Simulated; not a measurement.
# Bands of Cu₂O along high-symmetry lines

Cuprite (Cu₂O) in the cubic space group Pn3̄m, with a = 4.260 Å. The plot shows bands computed with PBEsol (a plane-wave cutoff of 420 eV and 5 × 5 × 5 k-points). Dots are the computed points. Zero is the top of the valence band.

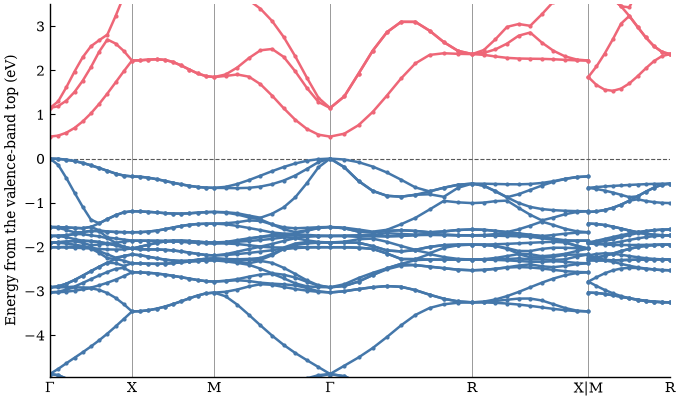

**Where on the path is the highest filled state?** At Γ.

**Where does the lowest empty state lie?** At Γ.

**Is the gap on this path direct, and how large is it?** Direct, 0.50 eV.

Gaps from PBEsol tend to fall short of measured ones, often by a third or more.

Run time: 26 s on 4 threads of Arm Neoverse V1, shared host (SCF, optical response and bands, PBEsol, Cu2O, 6 atoms, k-mesh 5×5×5, cutoff 420 eV, dense mesh 6×6×6).
